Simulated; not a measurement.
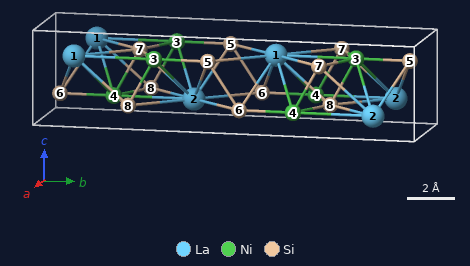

**Figure 1.** The structure as given in the input (ball-and-stick view of the cell 2 times as large as that of the calculation, set on its symmetry axes, seen slightly off an axis; atoms are numbered from 1 in the order of the input). An atom can appear more than once, as a periodic image.

Single-point calculation, with input and output: LaNiSi2

System: LaNiSi2 (Cmcm, 8 atoms in the cell).
Method: DFT PBEsol, scalar-relativistic, plane waves, PAW, spin-polarised.

The structure derives from a Materials Project entry. Figures and captions count atoms from 1; the log counts them from 0 in places.

## Input file
```yaml
crystal:
  lattice:
    - [2.12192894, -8.33717076, 0.0]
    - [2.12192894, 8.33717076, 0.0]
    - [0.0, 0.0, 4.10343239]
  atoms:
    - { symbol: La, position: [0.89211631, 0.10788369, 0.75] }
    - { symbol: La, position: [0.10788369, 0.89211631, 0.25] }
    - { symbol: Ni, position: [0.68223298, 0.31776702, 0.75], spin: 0.8 }
    - { symbol: Ni, position: [0.31776702, 0.68223298, 0.25], spin: 0.8 }
    - { symbol: Si, position: [0.54103497, 0.45896503, 0.75] }
    - { symbol: Si, position: [0.45896503, 0.54103497, 0.25] }
    - { symbol: Si, position: [0.24990986, 0.75009014, 0.75] }
    - { symbol: Si, position: [0.75009014, 0.24990986, 0.25] }
basis:
  ecutwfc: 420
kpoints:
  mp_grid: { grid: [4, 4, 4] }
hamiltonian:
  xc: pbesol
scf:
  occupations: { method: gaussian, width: 0.1 }
  lower_state_search: "off"
output:
  forces: true
  stress: true
  eigenvalues: true
  populations: true
magnetization:
  spin_polarized: true
```

Launched with:
```bash
dft run input.yaml --threads 8 --pin off --max-ram 14336MiB --backend cpu --events-out ev --progress --plain --runs-dir out
```

## Log
```
basis.fft_grid_basis auto: the FFT boxes are laid along the combinations [[1, 1, 0], [0, 1, 0], [0, 0, 1]] of the cell's own vectors, 4.244, 8.603 and 4.103 Å long. The dense box has 30×60×30 points. Along the cell's own vectors, as sized, it would have 60×60×30, 2.00 times as many. Of the 8 symmetry operations that the crystal satisfies within crystal.symmetry.tolerance (time reversal apart; of a slab, those that keep its plane) the dense box along the cell's own vectors carries 8, and the one as laid loses 4 of those. basis.fft_grid_basis: typed keeps the cell's own vectors: state it where this run's energies or levels are differenced outside the engine with another run's, or held beside a run that keeps those vectors.
La: projections on atomic orbitals take those of the free atom [Kr 4d10] 4f0 5s2 5p6 5d1 6s2, of charge +0.00 (hamiltonian.pseudopotentials.projection_atoms); the dataset's partial waves leave at most 1.9e-5 of an orbital's norm unspanned inside its sphere
Engine: dft, aarch64-unknown-linux-gnu
Pseudopotentials: kind: paw
Pseudopotential: La, paw, valence charge 11, recommended cutoff 420 eV (normal), La.paw
Pseudopotential: Ni, paw, valence charge 18, recommended cutoff 420 eV (normal), Ni.paw
Pseudopotential: Si, paw, valence charge 4, recommended cutoff 420 eV (normal), Si.paw
Functional definition: PBEsol
  exchange = pbesol_x
  correlation = pbesol_c
Crystal: 8 atoms, lattice volume = 145.187 Å³
Basis set: ecut = 420 eV, 2821 PW (Γ), FFT grids on a1+a2, a2, a3, exchange–correlation on 60×120×60 points (8 copies of the dense FFT grid, shifted against one another)
Bands: 46, of which v1, the nominal top of the filled ones, is band 37 counted from 1 (36 counted from 0)
Symmetry: 8 space group operations
Space group: Cmcm (ITA 63), of the structure as read, at distance tolerance 5.3e-5 Å
Magnetic group: BNS 63.457 (UNI 555), of the structure as read, at distance tolerance 5.3e-5 Å
k-points: 21 of 64
Non-local potential: La, projectors of the file, l = 0: 3, l = 1: 2, l = 2: 2, l = 3: 3
Non-local potential: Ni, projectors of the file, l = 0: 3, l = 1: 2, l = 2: 3, l = 3: 1
Non-local potential: Si, projectors of the file, l = 0: 2, l = 1: 2, l = 2: 2
PAW form: soft (Blöchl's): semilocal exchange-correlation on the pseudo side does not see the compensation charge
PAW frozen core: La, regenerated for the run's functional, and the local potential with it (the file was generated under x = pbe(κ = 0.804, μ = 0.2195149727645171), c = pbe(β = 0.06672455060314922))
PAW frozen core: Ni, regenerated for the run's functional, and the local potential with it (the file was generated under x = pbe(κ = 0.804, μ = 0.2195149727645171), c = pbe(β = 0.06672455060314922))
PAW frozen core: Si, regenerated for the run's functional, and the local potential with it (the file was generated under x = pbe(κ = 0.804, μ = 0.2195149727645171), c = pbe(β = 0.06672455060314922))
PAW one-centre angular grid: La, 590 points (default); XC on 64 Gauss nodes
PAW one-centre angular grid: Ni, 590 points (default); XC on 64 Gauss nodes
PAW one-centre angular grid: Si, 110 points (default); XC on 64 Gauss nodes
Initial density: superposition of atomic densities (chi_scale 0.1, normalization cell, long waves kept (reshape's long-wave potential 0.16 eV rms))
Starting moments: Σ|m| = 1.6 μB on 2 of 8 sites
Initial wavefunctions: pseudopotential atomic-orbital guess
Functional: x = pbesol(κ = 0.804, μ = 0.12345679012345678), c = pbesol(β = 0.046)
SCF iter   1: F=—  HF=-26428.583883 eV  |F-HF|=—  |Δ(HF+E_count)|=         —  Δρ=1.06e-1 (↑1.06e-1 ↓7.25e-2)  dr2=4.72e1  dr2_m=4.06e-1  M=0.646 μB ∫|m|=1.084 μB  β_m=0.30  ethr=3.10e-3  ⟨swp⟩=6.2  Hψ=7891  notcnv=0
preconditioner: auto → Kerker (q_TF=auto, 2.438 Å⁻¹)  [metal: Δε(μ)=0.009 eV  Ē_g=7.684 eV  σ=0.100 eV  W_gap=0.05  n_scr=44 (ndim 8)  ℏωp=22.6 eV  f_vac=0.000  D(μ)=5.01/eV (n_scr^D=44)]
spin=Collinear: Kerker preconditioning applied to the charge; magnetization (m = ρ↑ − ρ↓) channel mixes plain (no charge-response kernel on spin).
SCF iter   2: F=—  HF=-26428.445589 eV  |F-HF|=—  |Δ(HF+E_count)|=   1.38e-1  Δρ=1.07e-1 (↑4.74e-2 ↓1.07e-1)  dr2=2.43e1  dr2_m=1.28e0  M=0.105 μB ∫|m|=0.312 μB  β_m=0.30  ethr=3.10e-3  ⟨swp⟩=5.0  Hψ=5643  notcnv=0  defer=128
SCF iter   3: F=—  HF=-26425.704182 eV  |F-HF|=—  |Δ(HF+E_count)|=    2.74e0  Δρ=2.79e-2 (↑1.60e-2 ↓2.79e-2)  dr2=2.38e0  dr2_m=4.84e-1  M=0.157 μB ∫|m|=0.419 μB  β_m=0.30  ethr=3.10e-3  ⟨swp⟩=4.5  Hψ=4506  notcnv=0  defer=154
SCF iter   4: F=—  HF=-26425.685039 eV  |F-HF|=—  |Δ(HF+E_count)|=   1.91e-2  Δρ=3.50e-2 (↑3.50e-2 ↓8.21e-3)  dr2=2.06e0  dr2_m=2.61e-1  M=0.151 μB ∫|m|=0.405 μB  β_m=0.30  ethr=3.10e-3  ⟨swp⟩=3.2  Hψ=3594  notcnv=0  defer=159
SCF iter   5: F=—  HF=-26425.497351 eV  |F-HF|=—  |Δ(HF+E_count)|=   1.88e-1  Δρ=1.81e-2 (↑6.57e-3 ↓1.81e-2)  dr2=1.86e-1  dr2_m=1.98e-1  M=0.094 μB ∫|m|=0.300 μB  β_m=0.30  ethr=2.78e-3  ⟨swp⟩=3.1  Hψ=2889  notcnv=0  defer=159
SCF iter   6: F=—  HF=-26425.489518 eV  |F-HF|=—  |Δ(HF+E_count)|=   7.83e-3  Δρ=1.55e-2 (↑1.55e-2 ↓3.93e-3)  dr2=1.57e-1  dr2_m=1.22e-1  M=0.078 μB ∫|m|=0.262 μB  β_m=0.30  ethr=2.52e-4  ⟨swp⟩=2.9  Hψ=3156  notcnv=0  defer=147
SCF iter   7: F=—  HF=-26425.495931 eV  |F-HF|=—  |Δ(HF+E_count)|=   6.41e-3  Δρ=1.10e-2 (↑1.10e-2 ↓4.52e-3)  dr2=5.79e-2  dr2_m=7.97e-2  M=0.061 μB ∫|m|=0.217 μB  β_m=0.30  ethr=2.12e-4  ⟨swp⟩=2.2  Hψ=2340  notcnv=0  defer=147
Mixer restart at iter 7: flushing history
spin-set hold released at iteration 7 (site moments contracting): the magnetisation degrees of freedom join the quasi-Newton model from the next iteration; the mixer history was flushed
SCF iter   8: F=—  HF=-26425.498218 eV  |F-HF|=—  |Δ(HF+E_count)|=   2.29e-3  Δρ=7.63e-3 (↑5.02e-3 ↓7.63e-3)  dr2=5.73e-3  dr2_m=5.30e-2  M=0.049 μB ∫|m|=0.176 μB  β_m=0.50  ethr=7.83e-5  ⟨swp⟩=2.1  Hψ=2470  notcnv=0  defer=147
SCF iter   9: F=—  HF=-26425.506560 eV  |F-HF|=—  |Δ(HF+E_count)|=   8.34e-3  Δρ=8.58e-3 (↑8.58e-3 ↓4.59e-4)  dr2=8.48e-2  dr2_m=2.47e-2  M=0.033 μB ∫|m|=0.129 μB  β_m=0.41  ethr=7.74e-6  ⟨swp⟩=2.4  Hψ=3644  notcnv=0  defer=147
SCF iter  10: F=—  HF=-26425.504583 eV  |F-HF|=—  |Δ(HF+E_count)|=   1.98e-3  Δρ=2.76e-3 (↑5.82e-4 ↓2.76e-3)  dr2=1.21e-2  dr2_m=1.60e-3  M=0.008 μB ∫|m|=0.041 μB  β_m=0.59  ethr=7.74e-6  ⟨swp⟩=2.6  Hψ=3476  notcnv=0  defer=147
SCF iter  11: F=—  HF=-26425.504196 eV  |F-HF|=—  |Δ(HF+E_count)|=   3.87e-4  Δρ=5.13e-4 (↑7.43e-5 ↓5.13e-4)  dr2=2.93e-4  dr2_m=1.04e-4  M=0.002 μB ∫|m|=0.012 μB  β_m=0.80  ethr=7.74e-6  ⟨swp⟩=1.7  Hψ=2490  notcnv=0  defer=143
SCF iter  12: F=—  HF=-26425.504204 eV  |F-HF|=—  |Δ(HF+E_count)|=   8.39e-6  Δρ=1.19e-4 (↑1.19e-4 ↓7.91e-5)  dr2=4.49e-5  dr2_m=7.36e-7  M=0.000 μB ∫|m|=0.002 μB  β_m=0.90  ethr=3.96e-7  ⟨swp⟩=2.1  Hψ=2320  notcnv=0  defer=143
SCF iter  13: F=—  HF=-26425.504202 eV  |F-HF|=—  |Δ(HF+E_count)|=   2.65e-6  Δρ=6.19e-5 (↑6.19e-5 ↓4.31e-5)  dr2=1.33e-5  dr2_m=1.42e-7  M=0.000 μB ∫|m|=0.001 μB  β_m=0.92  ethr=6.07e-8  ⟨swp⟩=1.1  Hψ=1820  notcnv=0  defer=143
SCF iter  14: F=—  HF=-26425.504201 eV  |F-HF|=—  |Δ(HF+E_count)|=   7.96e-7  Δρ=1.08e-5 (↑1.08e-5 ↓6.89e-6)  dr2=4.01e-7  dr2_m=8.71e-9  M=0.000 μB ∫|m|=0.000 μB  β_m=0.77  ethr=1.80e-8  ⟨swp⟩=1.8  Hψ=2089  notcnv=0  defer=143
iter 15 did not close the SCF: its close was put off for a magnetic moment that had not settled (scf_convergence_deferred on its scf_iter line)
SCF iter  15: F=-26425.504201 eV  HF=-26425.504201 eV  |F-HF|=6.69e-9  |Δ(HF+E_count)|=   2.10e-8  Δρ=1.32e-6 (↑9.67e-7 ↓1.32e-6)  dr2=9.38e-9  dr2_m=2.37e-10  M=0.000 μB ∫|m|=0.000 μB  β_m=0.87  ethr=1.35e-10  ⟨swp⟩=14.7  Hψ=10288  notcnv=0
SCF iter  16: F=-26425.504201 eV  HF=-26425.504201 eV  |F-HF|=2.33e-10  |Δ(HF+E_count)|=   1.02e-9  Δρ=2.97e-7 (↑2.97e-7 ↓2.32e-7)  dr2=4.05e-10  dr2_m=6.69e-11  M=-0.000 μB ∫|m|=0.000 μB  ethr=1.27e-11  ⟨swp⟩=2.0  Hψ=5215  notcnv=0
WARN: the starting moments were not kept: the SCF closed with an absolute magnetisation of 1.6e-5 μB, where they sum to 1.6 μB in size (2 sites). That is at most 0.1 of that sum. Measured as dr2_m measures the in/out step, that magnetisation stands 7.3e-11 eV from none, at or under the dr2_threshold of 1.0e-7 eV: it is no larger than a step whose dr2_m would equal this threshold. The system may hold no moment; this SCF shows only that its start led to no more than that. To try another start: raise the starting moments (crystal.atoms[].spin, magnetization.per_species, magnetization.initial_magnetization, or on a non-collinear deck that types none of these the spinor_matrix: blocks that start its atoms; where the total moment is fixed, keep their sum and leave initial_magnetization as it is; typed ones take the place of any that the run laid by itself, positive ones on a crystal's lanthanoids without a Hubbard term where scf.initial_density.shell_occupations: [] is typed) or, if the notice of its spin-set hold's release reads "site moments contracting" or "site moments show no strong build", lengthen the hold (scf.mixing.spin_hold: { on: { confirm: 4 } }). Each may lead to a state that holds a moment. A second SCF, from the converged charge density, with the starting moments and any scf.initial_density.shell_occupations laid on it anew, would have followed, and was not run: the deck does not ask for one (magnetization.retry_lost_moments is false, the default). To let it run, set magnetization.retry_lost_moments: true and run the deck again, where that key's refused combinations let it; where memory then withholds it, that run's warning says so.
SCF 1 converged in 16 iterations: F = -26425.504201 eV  dr2 = 4.05e-10
  greatest PAW one-centre occupation: 1.001 electrons in one spin orbital (limit 2), on the Ni atom at site 3 (counted from 0), in its partial waves of l = 1
```

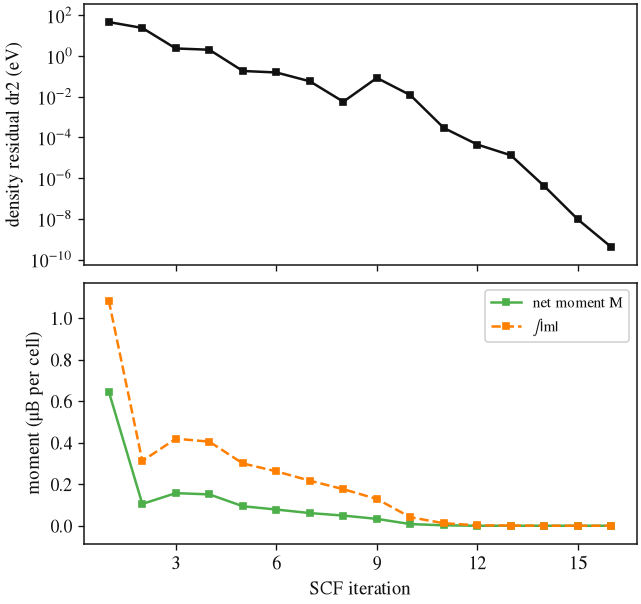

**Figure 2.** Convergence of the self-consistent field: density residual dr2 and magnetic moment against the SCF iteration. The residual comes down, with one marked jump up, by a factor of about 15, at step 9. The net moment goes from 0.6 to 0.0 μB per cell, and ∫|m| falls to zero.

```
SCF converged after 16 iterations
Magnetization: -0.0000 μB (37.0000 up, 37.0000 down)
Absolute magnetization: 0.0000 μB (∫|ρ↑−ρ↓|, with the PAW one-centre terms)
Spin contamination: 0.0000 ħ² per cell (⟨S²⟩ above its minimum at these occupations)
Per-site moments (μB) at R_I (Å): [(-3.5950114392089504e-7, 1.2925065169419627), (-3.595011438759692e-7, 1.2925065169419627), (-2.7472111941644217e-6, 0.966498286599485), (-2.7472111940524304e-6, 0.966498286599485), (-1.0373893136736924e-8, 0.9711833342823045), (-1.0373893196356671e-8, 0.9711833342823045), (5.087829210055464e-7, 0.966498286599485), (5.087829210314207e-7, 0.966498286599485)]
Free energy (F): -26425.504201 eV
Harris-Foulkes:  -26425.504201 eV  (|F-HF|=2.33e-10)
Internal energy: -26425.493236 eV  (E = F + TS)
E sigma→0 (E₀):  -26425.498718 eV
Entropy (-TS):   -0.010965 eV (-1.371 meV/atom)
Fermi energy:    12.018720 eV
--- Per-component energies (eV) ---
  E_band       = -740.285243
  E_kinetic    = 1119.507254
  E_local      = -11808.574876  (includes V_loc(G=0)·N_el)
  E_nonlocal   = 1564.449537
  E_hartree    = 5138.939837
  E_xc         = -670.236344
  E_vxc        = -708.201636  (∫ρ·V_xc dr)
  E_paw        = -15841.487426  (= ΣΔE_a)
  E_vpaw       = -1185.346511  (= ΣTr[D̂ρ^β])
  E_aug_tail   = 0.000951  (compensation charges beyond the density's cutoff)
  E_ewald      = -5928.952009
  E_core_change = 0.859839  (= ΣΔE_core)
  E_smearing   = -0.010965  (= −TS)
  E_closure    = 0.000000  (closes the sum)
  Σ components = -26425.504201   (vs F -26425.504201, Δ=0.00e0)
--- Forces (eV/Å), atoms counted from 1 ---
  atom   1  La     0.00000000     0.03705126     0.00000000
  atom   2  La    -0.00000000    -0.03705126    -0.00000000
  atom   3  Ni     0.00000000     0.01503182     0.00000000
  atom   4  Ni    -0.00000000    -0.01503182    -0.00000000
  atom   5  Si    -0.00000000    -0.03294125     0.00000000
  atom   6  Si     0.00000000     0.03294125    -0.00000000
  atom   7  Si    -0.00000000     0.06599838    -0.00000000
  atom   8  Si     0.00000000    -0.06599838     0.00000000
  max |Σ_I F_I| component: 1.73e-18 eV/Å
--- Stress (GPa, compression-positive) ---
       -4.578950       0.000000      -0.000000
        0.000000      -4.789761      -0.000000
       -0.000000      -0.000000      -2.682207
  P = ⅓ Tr σ = -4.0170 GPa (-40.170 kbar)
--- Band table (eV; the first three rows and the last of 42) ---
  k-point 0 ↑: bands = ["-90.9827", "-90.9827", "-51.5406", "-51.5401", "-51.5198", "-51.5193", "-51.5175", "-51.5171", "-19.8712", "-19.8457", "-4.1322", "-3.6675", "-3.6032", "-3.5528", "-3.5033", "-3.4280", "1.4738", "3.0632", "5.5924", "6.4734", "7.8779", "7.9999", "8.2898", "8.7188", "9.3682", "9.6727", "9.8059", "9.8754", "9.8767", "10.0838", "10.1831", "10.4531", "11.0267", "11.0381", "11.2989", "11.6748", "12.1103", "12.1969", "13.7115", "13.7421", "13.9148", "13.9316", "13.9949", "14.3161", "14.4812", "14.5220"]
  k-point 1 ↑: bands = ["-90.9827", "-90.9827", "-51.5405", "-51.5402", "-51.5197", "-51.5194", "-51.5175", "-51.5172", "-19.8542", "-19.8360", "-4.0244", "-3.7950", "-3.7035", "-3.6405", "-3.5696", "-3.5338", "2.0992", "3.4015", "5.3754", "5.8972", "7.3063", "8.1257", "8.5995", "8.9437", "9.1179", "9.3566", "9.3643", "9.7154", "9.7542", "10.1566", "10.2951", "10.5100", "10.6927", "10.8237", "11.4559", "11.7780", "12.6007", "12.7061", "13.0699", "13.2011", "13.3160", "13.7897", "14.1040", "14.4007", "14.5272", "14.5574"]
  k-point 2 ↑: bands = ["-90.9827", "-90.9827", "-51.5403", "-51.5403", "-51.5196", "-51.5196", "-51.5174", "-51.5174", "-19.8317", "-19.8317", "-4.0052", "-4.0052", "-3.7674", "-3.7674", "-3.5251", "-3.5251", "3.5755", "3.5755", "4.5078", "4.5078", "8.3300", "8.3300", "8.7400", "8.7400", "9.0294", "9.0294", "9.7062", "9.7062", "9.7807", "9.7807", "9.8878", "9.8878", "10.8201", "10.8201", "11.5843", "11.5843", "12.1313", "12.1313", "12.8052", "12.8052", "13.8692", "13.8692", "14.3187", "14.3187", "14.5933", "14.5933"]
  k-point 20 ↓: bands = ["-90.9827", "-90.9827", "-51.5403", "-51.5403", "-51.5195", "-51.5195", "-51.5174", "-51.5174", "-19.8317", "-19.8317", "-4.0499", "-4.0499", "-3.7164", "-3.7164", "-3.5251", "-3.5251", "3.5199", "3.5199", "4.5306", "4.5306", "8.4412", "8.4412", "8.7070", "8.7070", "9.1859", "9.1859", "9.5470", "9.5470", "9.9258", "9.9258", "9.9659", "9.9659", "10.7572", "10.7572", "10.8439", "10.8439", "12.4114", "12.4114", "13.0918", "13.0918", "13.6680", "13.6680", "14.6023", "14.6023", "14.6326", "14.6326"]
--- Löwdin populations: 8 sites ---
  site symbol       q [e]    m [muB]
     0     La     10.9858    -0.0000
     1     La     10.9858    -0.0000
     2     Ni     17.4607    -0.0000
     3     Ni     17.4607    -0.0000
     4     Si      4.1158     0.0000
     5     Si      4.1158     0.0000
     6     Si      4.1616     0.0000
     7     Si      4.1616     0.0000
  spilling = 0.007462 (of n_electrons = 74.000000)
```

## File populations.tsv
```
# site	symbol	l	j	q_up	q_dn
# orbitals = lowdin
# n_electrons = 74.000000
# spilling = 0.007462
# projection_atom_La: [Kr 4d10] 4f0 5s2 5p6 5d1 6s2
0	La	0_5S	-	0.965357	0.965357
0	La	0_6S	-	0.213300	0.213300
0	La	1_5P	-	2.977717	2.977717
0	La	2_5D	-	1.233823	1.233824
0	La	3_4F	-	0.102683	0.102683
1	La	0_5S	-	0.965357	0.965357
1	La	0_6S	-	0.213300	0.213300
1	La	1_5P	-	2.977717	2.977717
1	La	2_5D	-	1.233823	1.233824
1	La	3_4F	-	0.102683	0.102683
2	Ni	0_3S	-	0.993502	0.993502
2	Ni	0_4S	-	0.289428	0.289428
2	Ni	1_3P	-	2.997199	2.997199
2	Ni	2_3D	-	4.450227	4.450230
3	Ni	0_3S	-	0.993502	0.993502
3	Ni	0_4S	-	0.289428	0.289428
3	Ni	1_3P	-	2.997199	2.997199
3	Ni	2_3D	-	4.450227	4.450230
4	Si	0_3S	-	0.631027	0.631027
4	Si	1_3P	-	1.426877	1.426877
5	Si	0_3S	-	0.631027	0.631027
5	Si	1_3P	-	1.426877	1.426877
6	Si	0_3S	-	0.659273	0.659273
6	Si	1_3P	-	1.421545	1.421544
7	Si	0_3S	-	0.659273	0.659273
7	Si	1_3P	-	1.421545	1.421544
```

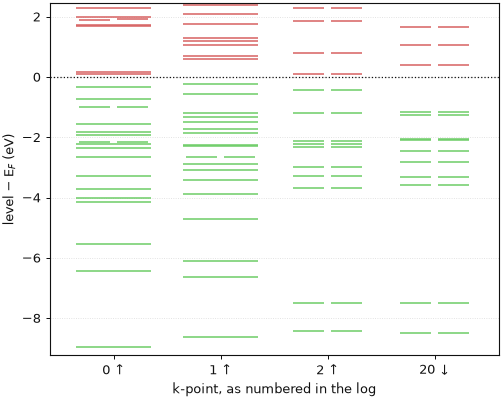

**Figure 3.** Kohn–Sham levels near the Fermi level (dotted) at the few k-points that the log prints; levels within 0.02 eV of each other stand side by side. The system is metallic on the full mesh.

## Key numbers

| quantity | value |
| --- | --- |
| outcome | converged |
| space group (tolerance 0.01 Å) | Cmcm (63) |
| electrons treated | 74 |
| free energy | −26425.5042 eV |
| Fermi energy | 12.019 eV |
| gap on the k-point mesh | none (metallic) |
| net moment of the cell | 0.00 μB |
| integrated absolute moment | 0.00 μB |
| pressure | −4.02 GPa |
| largest force (length of the vector) | 0.066 eV/Å |
| hardware | 8 threads of Arm Neoverse V1, 24 GiB of memory available, shared host |
| wall time | 6.3 s (CPU time 43 s) |
| peak memory | 0.83 GiB |

## Notes

The electronic state found may not be the lowest one. Warnings of the run: some starting moments were not kept.
